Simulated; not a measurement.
# GaP (F-43m): zone-centre modes against carrier density, part 2 of 2

Aim: how far do free carriers move the optical modes of GaP (F-43m)?

DFT LDA, scalar-relativistic, plane waves, PAW; PAW set soft_1.

So far, gap on the k-mesh (eV): step 2 (bringing the structure to rest) 1.43. The relaxed cell has a = 5.391 Å (conventional setting).

## (5) Zone-centre modes of the member: no carriers

The force constants come from the linear response of the density to a displacement.

The zone-centre modes follow for no carriers.

File input.yaml:

```yaml
crystal:
  lattice:
    - [0.0, 2.6957056919, 2.6957056919]
    - [2.6957056919, 0.0, 2.6957056919]
    - [2.6957056919, 2.6957056919, 0.0]
  atoms:
    - { symbol: P, position: [0.75, 0.75, 0.75] }
    - { symbol: Ga, position: [0.0, 0.0, 0.0] }
kpoints:
  mp_grid: { grid: [30, 30, 30] }
hamiltonian:
  xc: lda
  pseudopotentials: { kind: paw, paw: { folder: soft_1 }, xc_functional: pbe }
scf:
  occupations: { method: fermi_dirac, width: 0.03 }
output:
  eigenvalues: true
phonons:
  method: dfpt
```

Launch:

```bash
$ dft run input.yaml --threads 8 --pin off --max-ram 16384MiB --backend cpu --events-out ev --progress --plain --runs-dir out
```

Numbers of over 12 decimals in the logs are rounded to 6 here.

Log:

```text
zone centre: on kpoints.mp_grid the ground state, and the responses unless they are solved on pairs of k-points, stand on 1992 of the mesh's 27000 k-points, reduced under 8 symmetry operations, with k and −k counted as one. Each operation leaves every solved displacement unchanged or reverses it
[...]
Crystal: 2 atoms, lattice volume = 39.178 Å³
Basis set: ecut = 420 eV, 749 PW (Γ), exchange–correlation on 54×54×54 points (8 copies of the dense FFT grid, shifted against one another)
Bands: 13, of which v1, the nominal top of the filled ones, is band 9 counted from 1 (8 counted from 0)
Symmetry: 24 space group operations
k-points: 1992 of 27000 (irreducible under 8 space group operations, time reversal used)
[...]
SCF iter   1: F=—  HF=-4433.967841 eV  |F-HF|=—  |Δ(HF+E_count)|=         —  Δρ=4.49e-2  dr2=6.64e-1  ethr=3.10e-3  ⟨swp⟩=6.4  Hψ=181230  notcnv=0
[...]
SCF iter   9: F=-4433.772876 eV  HF=-4433.772876 eV  |F-HF|=9.09e-13  |Δ(HF+E_count)|=  6.37e-12  Δρ=2.18e-8  dr2=8.24e-14  ethr=1.00e-12  ⟨swp⟩=6.0  Hψ=109152  notcnv=0
SCF 1 converged in 9 iterations: F = -4433.772876 eV  dr2 = 8.24e-14
[...]
DFPT response loops at Γ: preconditioner auto → none (the input reference at scf.mixing.eps_inf says where Resta's filter doesn't serve); β = 0.50; Broyden in place of MSR1
SCF converged after 9 iterations
Free energy (F): -4433.772876 eV
[...]
Internal energy: -4433.772876 eV  (E = F + TS)
E sigma→0 (E₀):  -4433.772876 eV
Fermi energy:    7.937702 eV
[...]
--- Band table (eV; the first three rows and the last of 1992) ---
  k-point 0: bands = [... 5 lower, -5.5231, 7.2447, 7.2447, 7.2447, 9.1253, 11.0239, 11.0239, 11.0239]
  k-point 1: bands = [... 5 lower, -5.5079, 7.0502, 7.2246, 7.2246, 9.2571, 11.0466, 11.0544, 11.0544]
  k-point 2: bands = [... 5 lower, -5.4625, 6.5921, 7.1668, 7.1668, 9.5037, 11.1416, 11.1416, 11.1453]
  k-point 1991: bands = [... 5 lower, -2.2638, 0.4586, 3.4769, 3.6181, 11.7459, 12.0315, 13.3697, 13.4117]
--- Phonons (Γ-DFPT): 2 representative perturbations + reference, on 1992 of 27000 k-points (Σ response iterations 6) ---
  k mesh reduced under 8 symmetry operations, with k and −k counted as one. Each operation leaves every solved displacement unchanged or reverses it
  ASR residual: 2.340e-5 → 0.000e0 eV/Å²; symmetrization residual: 1.132e-6 eV/Å²
  ASR residual per site (eV/Å²): 4.77e-6 2.34e-5
  Γ frequencies (cm⁻¹): 0.00 0.00 0.00 364.96 364.96 364.96
  non-analytic LO–TO correction: not included (Born effective charges unavailable; polar crystals: no LO–TO splitting at Γ)
```

It took 54 s on 8 threads of Arm Neoverse V2, shared host; peak memory 2.9 GiB; 6.2 min of CPU time.

This step gave:

| Quantity | Value |
| --- | --- |
| sum-rule residual before enforcement | 2.34e-5 eV/Å² |
| point group | -43m |
| highest optical mode at the zone centre (no LO-TO term) | 365.0 cm⁻¹ |
| lowest optical zone-centre mode | 365.0 cm⁻¹ |

Without the LO-TO term. Patterns of degenerate modes are one choice out of their space. The modes at Γ (shares of kinetic energy by element, %):

| mode | frequency (cm⁻¹) | symmetry | P % | Ga % |
| --- | --- | --- | --- | --- |
| 1 | 0.0 | acoustic | 31 | 69 |
| 2 | 0.0 | acoustic | 31 | 69 |
| 3 | 0.0 | acoustic | 31 | 69 |
| 4 | 365.0 | T2 | 69 | 31 |
| 5 | 365.0 | T2 | 69 | 31 |
| 6 | 365.0 | T2 | 69 | 31 |

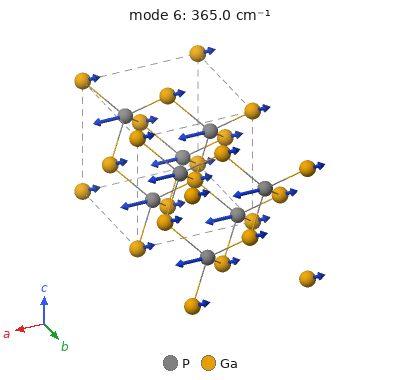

Displacement patterns of mode 6 at Γ; arrows are exaggerated. Bonds to atoms that aren't drawn are left out. 1×2×1 conventional cells are drawn. Some periodic images of atoms are drawn too.

The optical mode without the LO-TO term lies at 365.0 cm⁻¹.

## (6) Ground state of a member: 15 × 10²⁰ holes per cm³

The cell of the neutral crystal is kept with 15 × 10²⁰ holes per cm³, balanced by a uniform background. The bands are sampled on 30×30×30 points with Fermi-Dirac filling of 0.03 eV.

input.yaml, as its differences from that of step 5:

```diff
@@ -8,2 +8,3 @@
     - { symbol: Ga, position: [0.0, 0.0, 0.0] }
+total_charge: 0.058768
 kpoints:
@@ -16,4 +17,4 @@
 output:
+  forces: true
+  stress: true
   eigenvalues: true
-phonons:
-  method: dfpt
```

Log:

```text
[...]
Crystal: 2 atoms, lattice volume = 39.178 Å³
Basis set: ecut = 420 eV, 749 PW (Γ)
Bands: 13, of which v1, the nominal top of the filled ones, is band 9 counted from 1 (8 counted from 0)
Symmetry: 24 space group operations
[...]
k-points: 752 of 27000 (time reversal used)
[...]
--- Band table (eV; the first three rows and the last of 752) ---
  k-point 0: bands = [... 5 lower, -5.5336, 7.2218, 7.2218, 7.2218, 9.1154, 11.0328, 11.0328, 11.0328]
  k-point 1: bands = [... 5 lower, -5.5185, 7.0289, 7.2019, 7.2019, 9.2463, 11.0552, 11.0631, 11.0631]
  k-point 2: bands = [... 5 lower, -5.4731, 6.5734, 7.1447, 7.1447, 9.4930, 11.1497, 11.1497, 11.1523]
  k-point 751: bands = [... 5 lower, -2.2896, 0.4561, 3.4769, 3.6206, 11.7574, 12.0243, 13.3829, 13.4231]
[key lines of the parts left out:]
SCF converged after 8 iterations
Free energy (F): -4434.186500 eV
Fermi energy:    6.892943 eV
P = ⅓ Tr σ = 0.2815 GPa (2.815 kbar)
```

Wall time 5.8 s (8 threads); peak memory 0.72 GiB.

The forces vanish by symmetry.

## (7) Modes of this member: 15 × 10²⁰ holes per cm³

The zone-centre modes follow for 15 × 10²⁰ holes per cm³.

input.yaml, as its differences from that of step 6:

```diff
@@ -17,4 +17,4 @@
 output:
-  forces: true
-  stress: true
   eigenvalues: true
+phonons:
+  method: dfpt
```

Log:

```text
[...]
Crystal: 2 atoms, lattice volume = 39.178 Å³
Basis set: ecut = 420 eV, 749 PW (Γ), exchange–correlation on 54×54×54 points (8 copies of the dense FFT grid, shifted against one another)
Bands: 13, of which v1, the nominal top of the filled ones, is band 9 counted from 1 (8 counted from 0)
Symmetry: 24 space group operations
k-points: 1992 of 27000 (irreducible under 8 space group operations, time reversal used)
[...]
k-point 1: bands = [... 5 lower, -5.5185, 7.0289, 7.2019, 7.2019, 9.2463, 11.0552, 11.0631, 11.0631]
  k-point 2: bands = [... 5 lower, -5.4731, 6.5734, 7.1447, 7.1447, 9.4930, 11.1497, 11.1497, 11.1523]
  k-point 1991: bands = [... 5 lower, -2.2896, 0.4560, 3.4769, 3.6206, 11.7574, 12.0243, 13.3829, 13.4231]
[...]
ASR residual: 1.292e-5 → 0.000e0 eV/Å²; symmetrization residual: 1.361e-6 eV/Å²
  ASR residual per site (eV/Å²): 1.29e-5 4.09e-6
  Γ frequencies (cm⁻¹): 0.00 0.00 0.00 342.44 342.44 342.44
[...]
[key lines of the parts left out:]
SCF converged after 11 iterations
Free energy (F): -4434.186500 eV
Fermi energy:    6.892930 eV
```

Wall time 53 s (8 threads); peak memory 2.9 GiB.

This step gave:

```
sum-rule residual before enforcement                    : 1.29e-5 eV/Å²
highest optical mode at the zone centre (no LO-TO term) : 342.4 cm⁻¹
lowest optical zone-centre mode                         : 342.4 cm⁻¹
```

Without the LO-TO term. Patterns of degenerate modes are one choice out of their space. Modes at Γ, with each element's share of the kinetic energy:

| mode | frequency (cm⁻¹) | symmetry | P % | Ga % |
| --- | --- | --- | --- | --- |
| 1 | 0.0 | acoustic | 31 | 69 |
| 2 | 0.0 | acoustic | 31 | 69 |
| 3 | 0.0 | acoustic | 31 | 69 |
| 4 | 342.4 | T2 | 69 | 31 |
| 5 | 342.4 | T2 | 69 | 31 |
| 6 | 342.4 | T2 | 69 | 31 |

The optical mode without the LO-TO term lies at 342.4 cm⁻¹.

## (8) A check on a coarser mesh: 2 × 10²⁰ holes per cm³

To see what the mesh is worth, the run for 2 × 10²⁰ holes per cm³ is repeated on 24×24×24 points.

input.yaml, as its differences from that of step 7:

```diff
@@ -8,5 +8,5 @@
     - { symbol: Ga, position: [0.0, 0.0, 0.0] }
-total_charge: 0.058768
+total_charge: 0.007836
 kpoints:
-  mp_grid: { grid: [30, 30, 30] }
+  mp_grid: { grid: [24, 24, 24] }
 hamiltonian:
```

Log:

```text
[...]
Crystal: 2 atoms, lattice volume = 39.178 Å³
Basis set: ecut = 420 eV, 749 PW (Γ), exchange–correlation on 54×54×54 points (8 copies of the dense FFT grid, shifted against one another)
Bands: 13, of which v1, the nominal top of the filled ones, is band 9 counted from 1 (8 counted from 0)
Symmetry: 24 space group operations
k-points: 1063 of 13824 (irreducible under 8 space group operations, time reversal used)
[...]
k-point 1: bands = [... 5 lower, -5.5009, 6.9499, 7.2103, 7.2103, 9.3159, 11.0628, 11.0724, 11.0724]
  k-point 2: bands = [... 5 lower, -5.4301, 6.3128, 7.1230, 7.1230, 9.6023, 11.2039, 11.2039, 11.2445]
  k-point 1062: bands = [... 5 lower, -2.2661, 0.4610, 3.4677, 3.6112, 11.8459, 12.1491, 13.2454, 13.3047]
[...]
ASR residual: 7.936e-5 → 0.000e0 eV/Å²; symmetrization residual: 2.150e-6 eV/Å²
  ASR residual per site (eV/Å²): 2.36e-5 7.94e-5
  Γ frequencies (cm⁻¹): 0.00 0.00 0.00 355.63 355.63 355.63
[...]
[key lines of the parts left out:]
SCF converged after 11 iterations
Free energy (F): -4433.829406 eV
Fermi energy:    7.159681 eV
```

Elapsed: 28 s, on 8 threads; peak memory 1.7 GiB; 3.3 min of CPU time.

Numbers from this step:

```
sum-rule residual before enforcement                    : 7.94e-5 eV/Å²
highest optical mode at the zone centre (no LO-TO term) : 355.6 cm⁻¹
lowest optical zone-centre mode                         : 355.6 cm⁻¹
```

The highest mode comes at 355.6 cm⁻¹, against 354.8 cm⁻¹ on 30×30×30 points.

## (9) A check on a coarser mesh: 10 × 10²⁰ holes per cm³

To see what the mesh is worth, the run for 10 × 10²⁰ holes per cm³ is repeated on 24×24×24 points.

input.yaml, as its differences from that of step 8:

```diff
@@ -8,3 +8,3 @@
     - { symbol: Ga, position: [0.0, 0.0, 0.0] }
-total_charge: 0.007836
+total_charge: 0.039178
 kpoints:
```

Log:

```text
[...]
Crystal: 2 atoms, lattice volume = 39.178 Å³
Basis set: ecut = 420 eV, 749 PW (Γ), exchange–correlation on 54×54×54 points (8 copies of the dense FFT grid, shifted against one another)
Bands: 13, of which v1, the nominal top of the filled ones, is band 9 counted from 1 (8 counted from 0)
Symmetry: 24 space group operations
k-points: 1063 of 13824 (irreducible under 8 space group operations, time reversal used)
[...]
k-point 1: bands = [... 5 lower, -5.5066, 6.9388, 7.1982, 7.1982, 9.3100, 11.0673, 11.0769, 11.0769]
  k-point 2: bands = [... 5 lower, -5.4358, 6.3035, 7.1113, 7.1113, 9.5972, 11.2081, 11.2081, 11.2474]
  k-point 1062: bands = [... 5 lower, -2.2800, 0.4596, 3.4678, 3.6125, 11.8517, 12.1436, 13.2540, 13.3110]
[...]
ASR residual: 2.607e-5 → 0.000e0 eV/Å²; symmetrization residual: 2.241e-6 eV/Å²
  ASR residual per site (eV/Å²): 2.61e-5 1.44e-6
  Γ frequencies (cm⁻¹): 0.00 0.00 0.00 344.73 344.73 344.73
[...]
[key lines of the parts left out:]
SCF converged after 11 iterations
Free energy (F): -4434.050612 eV
Fermi energy:    6.980285 eV
```

Elapsed: 29 s, on 8 threads; peak memory 1.7 GiB.

Numbers from this step:

| Item | Value |
| --- | --- |
| sum-rule residual before enforcement | 2.61e-5 eV/Å² |
| highest optical mode at the zone centre (no LO-TO term) | 344.7 cm⁻¹ |
| lowest optical zone-centre mode | 344.7 cm⁻¹ |

The highest mode comes at 344.7 cm⁻¹, against 346.0 cm⁻¹ on 30×30×30 points.

## (10) The series together

The members are set side by side, also those not shown above.

Electrons count positive and holes negative; without the LO-TO term; modes are tracked from the neutral crystal by their patterns, and those within 0.3 cm⁻¹ of each other stand once; the cell of the neutral crystal is kept and the atoms are relaxed where symmetry leaves them free; all runs use 30×30×30 k points and Fermi-Dirac smearing of 0.03 eV. Optical modes along the series:

| carriers (10²⁰ cm⁻³) | mode 4 T2 (cm⁻¹) |
| --- | --- |
| -15 | 342.4 |
| -10 | 346 |
| -6 | 348.7 |
| -4 | 350.6 |
| -2 | 354.8 |
| -1 | 358.3 |
| 0 | 365 |

## (11) Summary of results

```json
{"members": "7", "mode": "mode 4 T2", "its frequency without carriers": "364.96 cm⁻¹", "its frequency at -15 × 10²⁰ cm⁻³": "342.44 cm⁻¹"}
```

**Reading.** At 15 × 10²⁰ holes per cm³ the optical mode has moved by -22.52 cm⁻¹ from 364.96 cm⁻¹. At 2 and 10 × 10²⁰ cm⁻³ the coarser mesh moves the optical modes by up to 1.29 cm⁻¹, a measure of the error left by the mesh there. The response is adiabatic: the carriers follow the ions at once. Where they cannot, as for a zone-centre mode faster than their scattering, measured shifts differ, and line shapes are not given here. A static distortion lets holes move between the bands that it splits, which a fast mode allows only in part, so this softening can be well above the one seen in Raman spectra. The background stands for dopants without their size, scattering or local bonds, and the cell is that of the neutral crystal, although carriers also change the volume at rest, which would shift the modes as well. Spin-orbit coupling, which splits the valence bands that hold the holes, is left out. In a polar crystal the carriers also screen the field of the longitudinal modes, often the largest effect; only modes without that field are treated here. These are harmonic frequencies of a static lattice, with warm electrons: anharmonic shifts, linewidths and thermal expansion are left out. The PAW files were made for PBE; the program adapts parts of them to the functional of the run, but their partial waves stay those of PBE, an approximation that was not tested in this session. Only the zone centre was solved, so an instability at another wavevector cannot show here.

[Logs are printed without paths, hosts, clocks, repeated set-up lines and the standing remarks that a program may print on its own settings, such as how far it seeks lower states.]

[Hosts, paths, dates, database ids (printed as entryN), source tags and the programs' standing remarks are cut or masked in the printed files.]
